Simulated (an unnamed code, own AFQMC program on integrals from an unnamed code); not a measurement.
# AlB− (doublet): quantum Monte Carlo beside coupled cluster, aug-cc-pVDZ

How near does AFQMC come to the top of the ladder for AlB− (doublet)?

The runs use the unnamed code, Gaussian basis, and an in-house AFQMC program on its integrals; all values are calculated; aug-cc-pVDZ, frozen cores.

To be run: PBE (unrestricted); r2SCAN (unrestricted); PBE0 (unrestricted); B3LYP (unrestricted); CCSD(T) on UHF; wB97M-V (unrestricted); B2PLYP (unrestricted); CCSDT(Q) on UHF; CCSD(T) on UHF; CCSD(T) on UHF; PBE (unrestricted); r2SCAN (unrestricted); PBE0 (unrestricted); B3LYP (unrestricted); wB97M-V (unrestricted); B2PLYP (unrestricted); Phaseless AFQMC, CISD trial on UHF; Phaseless AFQMC, single-determinant trial on UHF; CCSD(T) on ROHF; CCSDT(Q) on ROHF; Phaseless AFQMC, CISD trial on ROHF; Phaseless AFQMC, single-determinant trial on ROHF.

4 further runs of the same task are left out: 4 that didn't finish.

## Step 1: The geometry

The geometry is a PBE0/def2-TZVP stationary point (not a proven minimum) of the parent state, kept for this charge and spin.

2 atoms, charge -1, spin multiplicity 2.

Atoms are counted from 1 here; the program's logs count them from 0.

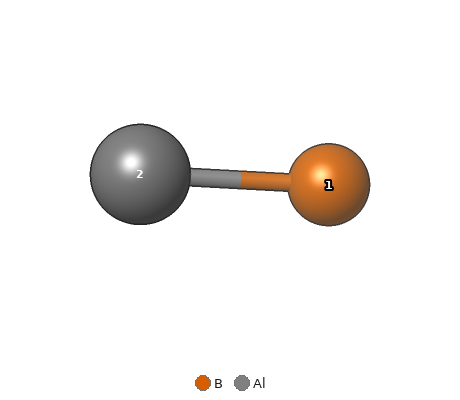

The geometry (boron orange, aluminium grey); atoms are numbered from 1 in the order of the file.

## Step 2: PBE (unrestricted)

File in.yaml:

```yaml
crystal:
  periodic: [false, false, false]
  atoms:
    - {symbol: B, position_ang: [0.000000, 0.000000, 0.000000]}
    - {symbol: Al, position_ang: [0.000000, 0.000000, 2.023407]}
basis:
  gaussian: {orbitals: aug-cc-pVDZ}
total_charge: -1
magnetization: {spin_polarized: true, initial_magnetization: 1}
hamiltonian: {xc: {name: PBE}}
output: {orbitals: {seedname: orbitals}}
```

On the command line:

```bash
$ dft run in.yaml --threads 1 --pin off --events-out ev --progress --plain --max-ram 5120MiB --backend cpu
```

The program printed, cut to the lines that bear on the results:

```text
Functional definition: PBE
  name "PBE"
  cite "Perdew, Burke & Ernzerhof, Phys. Rev. Lett. 77, 3865 (1996) doi:10.1103/PhysRevLett.77.3865"
  parent pbe
[...]
505 factors; their error is unknown
[...]
mean field -7264.53485045 eV, -266.9667316755 hartree, gradient 2.9e-6 eV, S^2 1.764673; 20 other end points of the search recorded, 0 dependent functions left out
reference -7264.53488877 eV, -266.9667330839 hartree; 10, 9 occupied and 40, 41 virtual orbitals, 505 factors
Total energy: -7264.53488877 eV, -266.9667330839 hartree
```

Run time: 12 s. Hardware: 1 thread of AMD EPYC 7R13 (Zen 3), shared host; peak memory 1.6 GiB.

From the report: ⟨S²⟩ of the determinant 1.765 (pure doublet: 0.75). The determinant is far from a pure spin state, so its energy mixes those of several spin states (harmless only where they are near-degenerate, as at dissociation).

## Step 3: r2SCAN (unrestricted)

in.yaml: that of step 2 with these lines changed.

```diff
@@ -9,3 +9,2 @@
 magnetization: {spin_polarized: true, initial_magnetization: 1}
-hamiltonian: {xc: {name: PBE}}
-output: {orbitals: {seedname: orbitals}}
+hamiltonian: {xc: {name: r2SCAN}}
```

Same command.

The program printed, cut to the lines that bear on the results:

```text
Functional definition: r2SCAN
  name "r2SCAN"
  cite "Furness, Kaplan, Ning, Perdew & Sun, J. Phys. Chem. Lett. 11, 8208 (2020) doi:10.1021/acs.jpclett.0c02405"
  cite "Furness, Kaplan, Ning, Perdew & Sun, J. Phys. Chem. Lett. 11, 9248 (2020) doi:10.1021/acs.jpclett.0c03077"
  parent r2scan
[...]
505 factors; their error is unknown
[...]
mean field -7268.15535538 eV, -267.0997827775 hartree, gradient 1.9e-6 eV, S^2 1.792914; 9 other end points of the search recorded, 0 dependent functions left out
reference -7268.15543161 eV, -267.0997855789 hartree; 10, 9 occupied and 40, 41 virtual orbitals, 505 factors
Total energy: -7268.15543161 eV, -267.0997855789 hartree
```

Run time: 17 s. Hardware: 1 thread of AMD EPYC 7R13 (Zen 3), shared host; peak memory 1.6 GiB.

From the report: ⟨S²⟩ of the determinant 1.793 (pure doublet: 0.75). The determinant is far from a pure spin state, so its energy mixes those of several spin states (harmless only where they are near-degenerate, as at dissociation).

## Step 4: PBE0 (unrestricted)

in.yaml: that of step 3 with these lines changed.

```diff
@@ -9,2 +9,3 @@
 magnetization: {spin_polarized: true, initial_magnetization: 1}
-hamiltonian: {xc: {name: r2SCAN}}
+hamiltonian: {xc: {name: PBE0}}
+output: {orbitals: {seedname: orbitals}}
```

The command is unchanged.

The program printed, cut to the lines that bear on the results:

```text
Functional definition: PBE0
  name "PBE0"
  cite "Adamo & Barone, J. Chem. Phys. 110, 6158 (1999) doi:10.1063/1.478522"
  cite "Perdew, Burke & Ernzerhof, Phys. Rev. Lett. 77, 3865 (1996) doi:10.1103/PhysRevLett.77.3865"
  parent pbe
[...]
525 factors; their error is unknown
[...]
mean field -7265.20218442 eV, -266.9912557464 hartree, gradient 5.9e-6 eV, S^2 1.779612; 10 other end points of the search recorded, 0 dependent functions left out
reference -7265.20221464 eV, -266.9912568569 hartree; 10, 9 occupied and 40, 41 virtual orbitals, 525 factors
Total energy: -7265.20221464 eV, -266.9912568569 hartree
```

It took 7.5 s on 1 thread of AMD EPYC 7R13 (Zen 3), shared host; peak memory 1.6 GiB.

From the report: ⟨S²⟩ of the determinant 1.780 (pure doublet: 0.75). The determinant is far from a pure spin state, so its energy mixes those of several spin states (harmless only where they are near-degenerate, as at dissociation).

## Step 5: B3LYP (unrestricted)

in.yaml: that of step 4 with these lines changed.

```diff
@@ -9,3 +9,2 @@
 magnetization: {spin_polarized: true, initial_magnetization: 1}
-hamiltonian: {xc: {name: PBE0}}
-output: {orbitals: {seedname: orbitals}}
+hamiltonian: {xc: {name: B3LYP}}
```

Same command.

The program printed, cut to the lines that bear on the results:

```text
Functional definition: B3LYP
  name "B3LYP"
  cite "Stephens, Devlin, Chabalowski & Frisch, J. Phys. Chem. 98, 11623 (1994) doi:10.1021/j100096a001"
  cite "Becke, Phys. Rev. A 38, 3098 (1988) doi:10.1103/PhysRevA.38.3098"
  cite "Lee, Yang & Parr, Phys. Rev. B 37, 785 (1988) doi:10.1103/PhysRevB.37.785"
  cite "Vosko, Wilk & Nusair, Can. J. Phys. 58, 1200 (1980) doi:10.1139/p80-159"
[...]
520 factors; their error is unknown
[...]
mean field -7269.87723172 eV, -267.1630605660 hartree, gradient 5.2e-6 eV, S^2 1.768485; 8 other end points of the search recorded, 0 dependent functions left out
reference -7269.87739754 eV, -267.1630666598 hartree; 10, 9 occupied and 40, 41 virtual orbitals, 520 factors
Total energy: -7269.87739754 eV, -267.1630666598 hartree
```

Run time: 9 s. Hardware: 1 thread of AMD EPYC 7R13 (Zen 3), shared host; peak memory 1.6 GiB.

From the report: ⟨S²⟩ of the determinant 1.768 (pure doublet: 0.75). The determinant is far from a pure spin state, so its energy mixes those of several spin states (harmless only where they are near-degenerate, as at dissociation).

## Step 6: CCSD(T) on UHF

in.yaml: that of step 5 with these lines changed.

```diff
@@ -9,2 +9,2 @@
 magnetization: {spin_polarized: true, initial_magnetization: 1}
-hamiltonian: {xc: {name: B3LYP}}
+correlation: {method: ccsd_t, electrons: outside_noble_gas, hamiltonian_folder: ham}
```

On the command line:

```bash
$ dft run in.yaml --threads 1 --pin off --events-out ev --progress --plain --max-ram 15360MiB --backend cuda --devices 0, --max-vram 18GiB
```

The program printed, cut to the lines that bear on the results:

```text
Functional definition: HF
  name "HF"
  cite "Fock, Z. Phys. 61, 126 (1930) doi:10.1007/BF01340294"
  parent pbe
[...]
503 factors; integrals over basis functions are off by at most 6.5e-4 eV
[...]
mean field -7251.05867313 eV, -266.4714912933 hartree, gradient 2.4e-6 eV, S^2 1.981436; 41 other end points of the search recorded, 0 dependent functions left out
determinant -7251.05867313 eV, -266.4714912933 hartree, with singles and doubles -7254.70126966 eV, -266.6053542470 hartree
[...]
second order -2.82147639 eV of doubles, -0.00000000 eV of singles
cycle   1  -3.78107583 eV  change    1.3e-6 eV  update   4.1e-6
perturbative correction -0.26790953 eV, -0.0098454936 hartree
WARN: in the space of 8 natural orbitals, full CI finds another state of this spin 0.099 eV below this run's state, or below the method's energy where it doesn't find this run's state
WARN: the results are in doubt because among natural orbitals full CI differs from the method by +0.609 eV
Total energy: -7254.99177647 eV, -266.6160301753 hartree
In doubt: among natural orbitals full CI differs from the method by +0.609 eV
```

It took 69 s on 1 × NVIDIA H100 80GB HBM3 with 1 thread of AMD EPYC 7R13 (Zen 3), shared host; peak host memory 1.6 GiB.

From the report: ⟨S²⟩ of the determinant 1.795 (pure doublet: 0.75); correlation -4.0490 eV; T1 0.056; largest double amplitude 0.07. The determinant is far from a pure spin state, so its energy mixes those of several spin states (harmless only where they are near-degenerate, as at dissociation). Mind the lines of doubt at the end of the log.

This run also writes the integrals to the folder ham.

## Step 7: wB97M-V (unrestricted)

in.yaml: that of step 6 with these lines changed.

```diff
@@ -9,2 +9,3 @@
 magnetization: {spin_polarized: true, initial_magnetization: 1}
-correlation: {method: ccsd_t, electrons: outside_noble_gas, hamiltonian_folder: ham}
+hamiltonian: {xc: {name: wB97M-V}}
+output: {orbitals: {seedname: orbitals}}
```

On the command line:

```bash
$ dft run in.yaml --threads 1 --pin off --events-out ev --progress --plain --max-ram 5120MiB --backend cpu
```

The program printed, cut to the lines that bear on the results:

```text
Functional definition: wB97M-V
  name "wB97M-V"
  cite "Mardirossian & Head-Gordon, J. Chem. Phys. 144, 214110 (2016) doi:10.1063/1.4952647"
  cite "Becke, J. Chem. Phys. 107, 8554 (1997) doi:10.1063/1.475007"
  cite "Vydrov & Van Voorhis, J. Chem. Phys. 133, 244103 (2010) doi:10.1063/1.3521275"
  # Of w^i u^j: cxij and so on, Table III.
[...]
  gx(w, u) = 1 - cx + cx01*u + cx10*w
[...]
      + integral(e_c_pw_mod_opposite_spin*gos(b97_w_opposite, b97_u_opposite)) + vv10(b, c)
512 factors; their error is unknown
245 factors; integrals over basis functions are off by at most 9.2e-6 eV
[...]
mean field -7268.22029913 eV, -267.1021694164 hartree, gradient 5.7e-6 eV, S^2 1.759723; 6 other end points of the search recorded, 0 dependent functions left out
reference -7268.22032359 eV, -267.1021703153 hartree; 10, 9 occupied and 40, 41 virtual orbitals, 512 factors
Total energy: -7268.22032359 eV, -267.1021703153 hartree
```

It took 28 s on 1 thread of AMD EPYC 7R13 (Zen 3), shared host; peak memory 1.6 GiB.

From the report: ⟨S²⟩ of the determinant 1.760 (pure doublet: 0.75). The determinant is far from a pure spin state, so its energy mixes those of several spin states (harmless only where they are near-degenerate, as at dissociation).

## Step 8: B2PLYP (unrestricted)

in.yaml: that of step 7 with these lines changed.

```diff
@@ -9,3 +9,3 @@
 magnetization: {spin_polarized: true, initial_magnetization: 1}
-hamiltonian: {xc: {name: wB97M-V}}
-output: {orbitals: {seedname: orbitals}}
+hamiltonian: {xc: {name: B2PLYP}}
+correlation: {electrons: outside_noble_gas}
```

The command is unchanged.

The program printed, cut to the lines that bear on the results:

```text
Functional definition: B2PLYP
  name "B2PLYP"
  cite "Grimme, J. Chem. Phys. 124, 034108 (2006) doi:10.1063/1.2148954"
  cite "Becke, Phys. Rev. A 38, 3098 (1988) doi:10.1103/PhysRevA.38.3098"
  cite "Lee, Yang & Parr, Phys. Rev. B 37, 785 (1988) doi:10.1103/PhysRevB.37.785"
[...]
503 factors; integrals over basis functions are off by at most 6.5e-4 eV
[...]
mean field -7263.98702981 eV, -266.9465996384 hartree, gradient 9.1e-8 eV, S^2 1.825240; 10 other end points of the search recorded, 0 dependent functions left out
6 core orbitals not correlated: weight in the atoms' cores, before any rotation towards them, 1.000 or more for the frozen orbitals, at most 0.000 for the correlated occupied ones
reference -7263.98713365 eV, -266.9466034544 hartree; 4, 3 occupied and 40, 41 virtual orbitals, 503 factors
second order -3.86649997 eV of doubles, -0.00000000 eV of singles
Total energy: -7265.03108865 eV, -266.9849680928 hartree
```

Run time: 13 s. Hardware: 1 thread of AMD EPYC 7R13 (Zen 3), shared host; peak memory 1.6 GiB.

From the report: ⟨S²⟩ of the determinant 1.825 (pure doublet: 0.75). The determinant is far from a pure spin state, so its energy mixes those of several spin states (harmless only where they are near-degenerate, as at dissociation).

## Step 9: CCSDT(Q) on UHF

in.yaml: that of step 8 with these lines changed.

```diff
@@ -9,3 +9,2 @@
 magnetization: {spin_polarized: true, initial_magnetization: 1}
-hamiltonian: {xc: {name: B2PLYP}}
-correlation: {electrons: outside_noble_gas}
+correlation: {method: ccsdt_q, electrons: outside_noble_gas}
```

On the command line:

```bash
$ dft run in.yaml --threads 1 --pin off --events-out ev --progress --plain --max-ram 15360MiB --backend cuda --devices 0, --max-vram 18GiB
```

The program printed, cut to the lines that bear on the results:

```text
Functional definition: HF
  name "HF"
  cite "Fock, Z. Phys. 61, 126 (1930) doi:10.1007/BF01340294"
  parent pbe
[...]
833 factors; integrals over basis functions are off by at most 2.4e-7 eV
[...]
mean field -7251.05868451 eV, -266.4714917116 hartree, gradient 2.6e-6 eV, S^2 1.981436; 41 other end points of the search recorded, 0 dependent functions left out
determinant -7251.05868451 eV, -266.4714917116 hartree, with singles and doubles -7254.70128035 eV, -266.6053546398 hartree
[...]
second order -2.82147693 eV of doubles, -0.00000000 eV of singles
cycle   1  -3.37445210 eV  change   -5.5e-1 eV  update   1.0e-1
[...]
cycle  40  -4.35028590 eV  change   -1.9e-7 eV  update   3.8e-7
perturbative correction -0.18975629 eV, -0.0069734150 hartree
WARN: in the space of 8 natural orbitals, full CI finds another state of this spin 0.146 eV below this run's state, or below the method's energy where it doesn't find this run's state
WARN: the results are in doubt because among natural orbitals full CI differs from the method by +0.910 eV
Total energy: -7255.48284478 eV, -266.6340766028 hartree
In doubt: among natural orbitals full CI differs from the method by +0.910 eV
```

It took 48 s on 1 × NVIDIA H100 80GB HBM3 with 1 thread of AMD EPYC 7R13 (Zen 3), shared host; peak host memory 1.6 GiB.

From the report: ⟨S²⟩ of the determinant 1.795 (pure doublet: 0.75); correlation -4.5400 eV; T1 0.069; largest double amplitude 0.26. The determinant is far from a pure spin state, so its energy mixes those of several spin states (harmless only where they are near-degenerate, as at dissociation). Mind the lines of doubt at the end of the log.

[end of part 1 of 3]
